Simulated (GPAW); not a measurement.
# Y L₃-edge XANES of Y on a Zr site in ZrB2, part 3 of 3

What would an atomic-resolution core-loss or X-ray measurement see at and around this defect? System: Y on a Zr site in ZrB2.

GPAW 26.7.0; X-ray absorption from dipole matrix elements to empty bands, plane-wave PAW PBE.

So far. Step 5 (Spectrum with XCH, Y atom 1): Main maxima below 26 eV (height): 4.2 eV (2.73). At an L edge the dipole rule selects empty d (and weakly s) states on the absorber, and the strong line at the onset measures the empty part of its d band. Step 5 (Spectrum with XCH, Y atom 1): The energy difference (zero at 2091 eV) isn't read as a photon energy: for so heavy an absorber the terms left out (core spin–orbit splitting, the hole's spin, the functional's error) amount to tens of eV or more.

## (7) Spectrum with XCH, B atom 12

The holes are 6.3 Å apart. The excited electron is kept in the cell, where it fills the lowest empty states and screens the hole. After the field has converged, empty bands are computed with the density fixed and the dipole matrix elements are summed.

The absorber has 1 B at 1.82 Å and 2 B at 1.84 Å (trigonal planar; 2.6 Å from the defect atom).

Contents of xas.py:

```python
import numpy as np
from ase import Atoms
from ase.parallel import parprint, paropen
from gpaw import GPAW, PW, FermiDirac, Mixer, MixerDif, setup_paths
from gpaw.test import gen
setup_paths.insert(0, '.')
gen('B', name='fch1s', xcname='PBE', corehole=(1, 0, 1), write_xml=True)
from gpaw.mpi import world
world.barrier()

atoms = Atoms('YZr7B16',
    cell=[[6.34, 0, 0],
     [-3.17, 5.49060106, 0],
     [0, 0, 7.066]],
    scaled_positions=[[0, 0, 0],
     [0, 0, 0.5],
     [0, 0.5, 0],
     [0.5, 0, 0],
     [0, 0.5, 0.5],
     [0.5, 0, 0.5],
     [0.5, 0.5, 0],
     [0.5, 0.5, 0.5],
     [0.3357879, 0.1678939, 0.2535435],
     [0.3357879, 0.1678939, 0.7464565],
     [0.3333333, 0.6666667, 0.2517342],
     [0.832106, 0.167894, 0.2535435],
     [0.3333333, 0.6666667, 0.7482658],
     [0.832106, 0.167894, 0.7464565],
     [0.8321061, 0.6642121, 0.2535435],
     [0.8321061, 0.6642121, 0.7464565],
     [0.1678939, 0.3357879, 0.2535435],
     [0.1678939, 0.3357879, 0.7464565],
     [0.167894, 0.832106, 0.2535435],
     [0.6666667, 0.3333333, 0.2517342],
     [0.167894, 0.832106, 0.7464565],
     [0.6666667, 0.3333333, 0.7482658],
     [0.6642121, 0.8321061, 0.2535435],
     [0.6642121, 0.8321061, 0.7464565]],
    magmoms=[0.5, 0.0, 0.0, 0.0, 0.0, 0.0, 0.0, 0.0, 0.0, 0.0, 0.0, 0.0, 0.0, 0.0, 0.0, 0.0, 0.0, 0.0, 0.0, 0.0, 0.0, 0.0, 0.0, 0.0],
    pbc=True)
atoms.calc = calc = GPAW(legacy_gpaw=True, mode=PW(400), xc='PBE', setups={11: 'fch1s'},
    kpts={'size': (4, 4, 3), 'gamma': True}, occupations=FermiDirac(0.1),
    charge=-1, mixer=MixerDif(0.05, 8, 50), maxiter=150,
    convergence={'density': 0.0001}, txt='scf.txt')
energy = atoms.get_potential_energy() + calc.get_reference_energy()
ef = calc.get_fermi_level()
out = dict(energy=energy, fermi=ef, forces=atoms.get_forces().tolist(), magmoms=atoms.get_magnetic_moments().tolist())
parprint(f'all-electron energy {energy:.4f} eV, Fermi level {ef:.4f} eV')
ev = np.array([[calc.get_eigenvalues(k, s) for k in range(len(calc.get_ibz_k_points()))] for s in range(calc.get_number_of_spins())])
out['homo'], out['lumo'], out['counts'] = ev[ev < ef].max(), ev[ev > ef].min(), sorted(set((ev < ef).sum((0, 2)).tolist()))
out['filled'] = (ev[:, 0] < ef).sum(1).tolist()

from ase.units import Ha
from gpaw.xas import dipole_matrix_elements
nb = int(calc.get_number_of_electrons() / 2) + 156
top, nb = nb, nb + 8 + nb // 12
nscf = calc.fixed_density(kpts={'size': (5, 5, 4), 'gamma': True}, nbands=nb,
    convergence={'bands': top, 'eigenstates': 1e-5}, maxiter=60, txt='nscf.txt')
cell = atoms.cell.array
ops = [cell.T @ U.T @ np.linalg.inv(cell.T) for U in nscf.wfs.kd.symmetry.op_scc]
E = np.arange(-6, 28, 0.1)
fwhm = np.interp(E, [4, 25], [0.9, 3.5])
Y, X, zero, highest = 0, 0, 1e9, 1e9
for spin in range(nscf.get_number_of_spins()):
    wfs = nscf.wfs
    A = dipole_matrix_elements(wfs.setups[11])
    eps = np.zeros((wfs.kd.nibzkpts, nb))
    d = np.zeros((3, A.shape[1], wfs.kd.nibzkpts, nb), complex)
    for kpt in wfs.kpt_u:
        if kpt.s == spin and 11 in kpt.P_ani:
            eps[kpt.k] = kpt.eps_n * Ha
            d[:, :, kpt.k] = (kpt.weight * wfs.nspins / 2) ** 0.5 * np.inner(A, kpt.P_ani[11])
    world.sum(eps)
    world.sum(d)
    T = np.einsum('amkn,bmkn->abkn', d, d.conj()).real
    T = sum(np.einsum('ai,ijkn,bj->abkn', R, T, R) for R in ops) / len(ops)
    empty = eps > ef
    zero, highest = min(zero, eps[empty].min()), min(highest, eps[:, top - 1].min())
    lines = [(eps, T, empty)] if spin == 0 else lines + [(eps, T, empty)]
for eps, T, empty in lines:
    f = np.einsum('aakn->akn', T).reshape(3, -1)
    x = eps.ravel() - zero
    w = np.interp(x, E, fwhm) / 2.35482
    g = np.exp(-0.5 * ((E[:, None] - x) / w) ** 2) / (w * (2 * np.pi) ** 0.5)
    Y = Y + (f * empty.ravel()) @ g.T
    X = X + (f * ~empty.ravel()) @ g.T
out.update(E=E.round(2).tolist(), xas=Y.tolist(), xes=X.tolist(), zero=zero, valid=highest - zero, nk=len(eps), nb=nb)
for i in range(0, len(E), 10):
    parprint(f'{E[i]:7.2f}', *(f'{v:10.3e}' for v in Y[:, i]))
import json
with paropen('out.json', 'w') as f:
    json.dump(out, f)
```

On the command line:

```sh
OMP_NUM_THREADS=1 mpirun -n 4 gpaw python xas.py
```

Numbers of over 12 decimals in the logs are rounded to 6 here.

Output:

```text
Input parameters:
  charge: -1
  convergence: {density: 0.0001}
  kpts: {gamma: True,
         size: (4, 4, 3)}
  maxiter: 150
  mixer: {backend: pulay,
          beta: 0.05,
          method: difference,
          nmaxold: 8,
          weight: 50}
  mode: {ecut: 400.0,
         name: pw}
  occupations: {fixmagmom: False,
                name: fermi-dirac,
                width: 0.1}
  setups: {11: fch1s}
  xc: PBE

[...]
2s:      -0.872538    -0.873275
2p:      -0.649578    -0.650581
*d:                   -0.077574
*f:                   -0.014711
-------------------------------
all-electron energy -788057.1513 eV, Fermi level 12.0745 eV
  -6.00  2.332e-59  2.058e-59  2.900e-59
  -5.00  5.893e-43  5.185e-43  8.471e-43
  -4.00  1.631e-29  1.431e-29  2.766e-29
  -3.00  5.005e-19  4.390e-19  1.010e-18
[...]
26.00  6.270e-04  6.223e-04  7.330e-04
  27.00  5.357e-04  5.344e-04  6.583e-04
[key lines of the parts left out:]
Converged after 22 iterations.
Dipole moment: (-0.217547, 0.125601, -0.083701) |e|*Ang
Free energy:   -206.050645
Fermi level: 12.07453
```

It took 16 min on 4 MPI ranks of Arm Neoverse V1, shared host; peak memory 1 GiB.

The B K spectrum, B atom 12, excited-electron core hole (neutral cell) (energy from the lowest empty level; intensity scaled to a mean of 1 over the first 20 eV):

```
E (eV)  isotropic  ε ∥ x  ε ∥ y  ε ∥ z
  -2.0       0.00   0.00   0.00   0.00
  -0.5       0.03   0.02   0.02   0.05
   1.0       0.81   0.69   0.67   1.07
   2.5       0.84   0.91   0.88   0.74
   4.0       1.27   1.11   1.25   1.46
   5.5       1.75   1.26   1.45   2.52
   7.0       1.39   1.33   1.35   1.48
   8.5       1.61   2.05   1.90   0.89
  10.0       1.51   1.94   1.93   0.68
  11.5       1.10   1.29   1.27   0.75
  13.0       0.83   0.91   0.88   0.70
  14.5       0.88   1.08   1.08   0.47
  16.0       0.62   0.72   0.72   0.41
  17.5       0.36   0.35   0.35   0.36
  19.0       0.34   0.26   0.25   0.52
  20.5       0.41   0.28   0.28   0.67
  22.0       0.52   0.41   0.40   0.74
  23.5       0.69   0.60   0.59   0.87
  25.0       0.74   0.69   0.68   0.84
  26.5       0.64   0.61   0.60   0.72
```

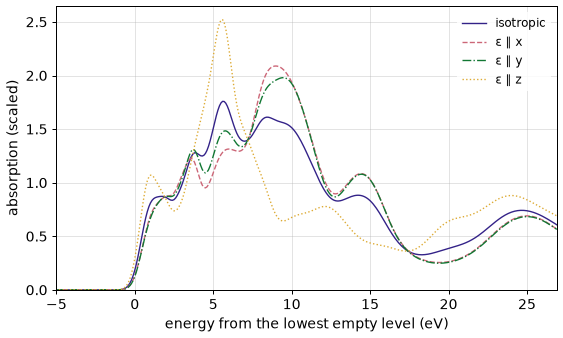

The B K edge, B atom 12, excited-electron core hole (neutral cell): main maxima at 3.9, 5.6 and 8.4 eV.

Main maxima below 24 eV (height): 1.7 eV (0.87), 3.9 eV (1.28), 5.6 eV (1.76), 8.4 eV (1.61) and 14.2 eV (0.88). A K edge sees empty p states on the absorber.

The total-energy difference is 187.40 eV. The functional leaves an error of a few eV in such absolute values.

## (8) Spectrum with XCH, B atom 22

The holes are 6.3 Å apart. The excited electron is kept in the cell, where it fills the lowest empty states and screens the hole. After the field has converged, empty bands are computed with the density fixed and the dipole matrix elements are summed.

The absorber has 3 B at 1.82 Å (trigonal planar; 4.1 Å from the defect atom).

xas.py: that of step 7 with these lines changed.

```diff
@@ -40,3 +40,3 @@
     pbc=True)
-atoms.calc = calc = GPAW(legacy_gpaw=True, mode=PW(400), xc='PBE', setups={11: 'fch1s'},
+atoms.calc = calc = GPAW(legacy_gpaw=True, mode=PW(400), xc='PBE', setups={21: 'fch1s'},
     kpts={'size': (4, 4, 3), 'gamma': True}, occupations=FermiDirac(0.1),
@@ -65,3 +65,3 @@
     wfs = nscf.wfs
-    A = dipole_matrix_elements(wfs.setups[11])
+    A = dipole_matrix_elements(wfs.setups[21])
     eps = np.zeros((wfs.kd.nibzkpts, nb))
@@ -69,5 +69,5 @@
     for kpt in wfs.kpt_u:
-        if kpt.s == spin and 11 in kpt.P_ani:
+        if kpt.s == spin and 21 in kpt.P_ani:
             eps[kpt.k] = kpt.eps_n * Ha
-            d[:, :, kpt.k] = (kpt.weight * wfs.nspins / 2) ** 0.5 * np.inner(A, kpt.P_ani[11])
+            d[:, :, kpt.k] = (kpt.weight * wfs.nspins / 2) ** 0.5 * np.inner(A, kpt.P_ani[21])
     world.sum(eps)
```

Output:

```text
Input parameters:
  charge: -1
  convergence: {density: 0.0001}
  kpts: {gamma: True,
         size: (4, 4, 3)}
  maxiter: 150
  mixer: {backend: pulay,
          beta: 0.05,
          method: difference,
          nmaxold: 8,
          weight: 50}
  mode: {ecut: 400.0,
         name: pw}
  occupations: {fixmagmom: False,
                name: fermi-dirac,
                width: 0.1}
  setups: {21: fch1s}
  xc: PBE

[...]
2s:      -0.872538    -0.873275
2p:      -0.649578    -0.650581
*d:                   -0.077574
*f:                   -0.014711
-------------------------------
all-electron energy -788057.0848 eV, Fermi level 12.0939 eV
  -6.00  2.699e-59  2.699e-59  3.136e-59
  -5.00  6.529e-43  6.530e-43  8.601e-43
  -4.00  1.723e-29  1.723e-29  2.641e-29
  -3.00  5.009e-19  5.009e-19  9.109e-19
[...]
26.00  6.368e-04  6.368e-04  7.531e-04
  27.00  5.473e-04  5.473e-04  6.689e-04
[key lines of the parts left out:]
Converged after 22 iterations.
Dipole moment: (0.109043, -0.062956, 0.080045) |e|*Ang
Free energy:   -205.985778
Fermi level: 12.09395
```

Wall time 16 min (4 MPI ranks); peak memory 1 GiB; 66 min of CPU time.

The B K spectrum, B atom 22, excited-electron core hole (neutral cell) (energy from the lowest empty level; intensity scaled to a mean of 1 over the first 20 eV):

```
E (eV)  isotropic  ε ∥ x  ε ∥ z
  -2.0       0.00   0.00   0.00
  -0.5       0.02   0.02   0.04
   1.0       0.82   0.68   1.11
   2.5       0.88   0.91   0.80
   4.0       1.37   1.18   1.75
   5.5       1.68   1.22   2.60
   7.0       1.33   1.31   1.38
   8.5       1.53   1.90   0.79
  10.0       1.55   1.98   0.69
  11.5       1.16   1.38   0.73
  13.0       0.85   0.96   0.64
  14.5       0.85   1.06   0.43
  16.0       0.60   0.70   0.40
  17.5       0.36   0.34   0.40
  19.0       0.36   0.26   0.55
  20.5       0.42   0.30   0.68
  22.0       0.52   0.42   0.72
  23.5       0.69   0.61   0.85
  25.0       0.75   0.70   0.85
  26.5       0.66   0.62   0.74
```

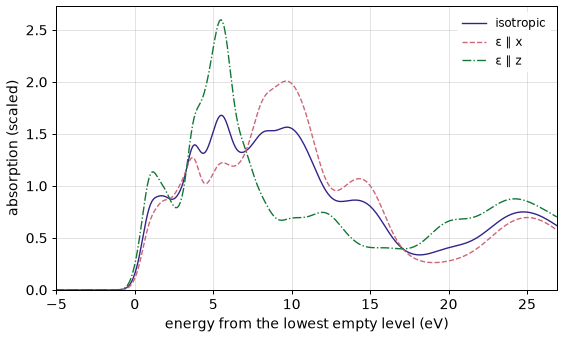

The B K edge, B atom 22, excited-electron core hole (neutral cell): main maxima at 3.8, 5.5 and 9.7 eV.

Main maxima below 24 eV (height): 3.8 eV (1.40), 5.5 eV (1.68) and 9.7 eV (1.57). 

The total-energy difference is 187.46 eV.

## (9) Site by site

```
atom                                                                   surroundings  onset shift (eV)  energy of the highest intensity below 24 eV
  12  1 B at 1.82 Å and 2 B at 1.84 Å (trigonal planar; 2.6 Å from the defect atom)             +0.00                                          5.6
  22                    3 B at 1.82 Å (trigonal planar; 4.1 Å from the defect atom)             +0.07                                          5.5
```

On one energy scale, from the first site's zero:

```
E (eV)  atom 12  atom 22
  -2.0     0.00     0.00
  -1.0     0.00     0.00
   0.0     0.18     0.13
   1.0     0.81     0.79
   2.0     0.86     0.90
   3.0     0.98     0.97
   4.0     1.27     1.38
   5.0     1.51     1.49
   6.0     1.68     1.57
   7.0     1.39     1.33
   8.0     1.57     1.49
   9.0     1.58     1.53
  10.0     1.51     1.56
  11.0     1.27     1.35
  12.0     0.95     1.02
  13.0     0.83     0.85
  14.0     0.88     0.86
  15.0     0.83     0.81
  16.0     0.62     0.62
  17.0     0.41     0.42
  18.0     0.33     0.34
  19.0     0.34     0.36
  20.0     0.39     0.40
  21.0     0.43     0.44
  22.0     0.52     0.51
  23.0     0.64     0.63
  24.0     0.72     0.72
  25.0     0.74     0.75
  26.0     0.69     0.70
```

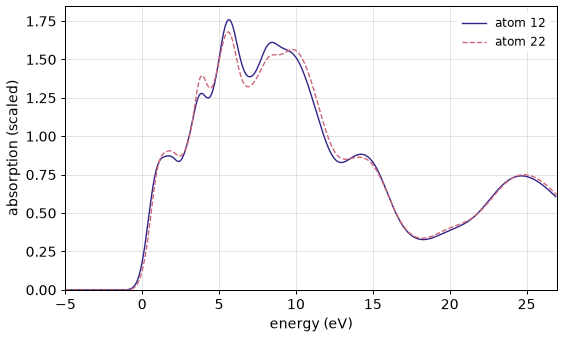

The sites' spectra.

## (10) Summary of results

```
absorber and edge             : Y L₃, atom 1 of the ground-state input (counted from 1)
surroundings                  : 12 B at 2.57 Å (12-fold; the defect atom itself)
highest intensity below 24 eV : 4.2 eV above the zero, height 2.73
```

The Y L₃ edge of atom 1, with 12 B at 2.57 Å (12-fold; the defect atom itself), has its highest intensity of the first 24 eV at 4.2 eV above the zero, 2.7 times the mean level of the first 20 eV (Gaussian full width 1.5 eV up to 4 eV, rising linearly to 3.5 eV at 25 eV). The B K spectra of the 2 sites differ in shape by up to 5 % r.m.s. after the best shift, and their zeros spread over 0.07 eV. At the Y L₃ edge of atom 1 polarisation matters most near 6.2 eV, where the curves differ by 0.3 on this scale. The hole lies in one spin channel, while the script sums the empty states of both and takes the lower zero; where the two channels are split, this blurs and shifts the curve. Only the L₃ part is meant: spin–orbit coupling of the core level isn't computed and the L₂ copy isn't added. The starting moments shrank to 0.00 μB or less, so this is hardly a magnetic state. In so small a cell the defects form an ordered array, and no site is far from one. The holes are only 6.3 Å apart, so the shape is probably not converged with cell size; no larger cell was run here.

[Banner, clock and machine lines of the logs are left out without a mark of their own.]

[Logs are printed without paths, hosts, clocks, repeated set-up lines and the standing remarks that a program may print on its own settings, such as how far it seeks lower states.]

[Hosts, paths, dates, database ids (printed as entryN), source tags and the programs' standing remarks are cut or masked in the printed files.]

[Lists of maxima count a maximum above −3 eV only where it reaches 4 % of the highest in the window and stands out from its surroundings by 2 % of it (1.5 % where it reaches 55 %); shoulders and weaker maxima are passed over, and of the rest the first, up to two pre-edge ones and the few strongest are named.]
